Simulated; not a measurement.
# Lattice vibrations of NbC along high-symmetry lines

Niobocarbide (NbC) in the cubic space group Fm3̄m; a = 4.482 Å. The phonons were computed with r²SCAN from force constants that density-functional perturbation theory gave on 4 × 4 × 4 wavevectors (a plane-wave cutoff of 500 eV and 20 × 20 × 20 k-points), at the computed lattice constants. Acoustic and optical branches have colours of their own. The density of states beside it is slightly smoothed.

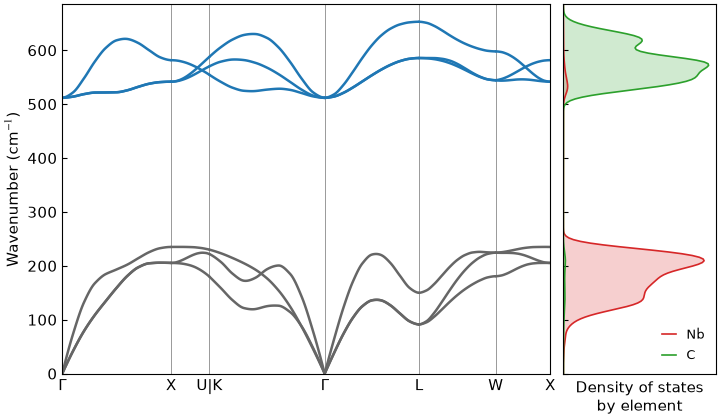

The primitive cell holds two atoms, which makes six branches: three acoustic ones and three optical ones. A gap from 235 to 512 cm⁻¹ parts the acoustic from the optical branches. Under the gap Nb carries nearly 100 % of the kinetic energy, over it C carries nearly 100 %. Half of the modes lie below 235 cm⁻¹. Along Γ–X, for example, the two lowest branches coincide: they are the transverse acoustic pair, which reaches 205 cm⁻¹ at X.

Measured cost: 71 min on 4 threads of Arm Neoverse N1, shared host (DFPT phonons, r2SCAN, NbC, 2 atoms, k-mesh 20×20×20, cutoff 500 eV, q-mesh 4×4×4).
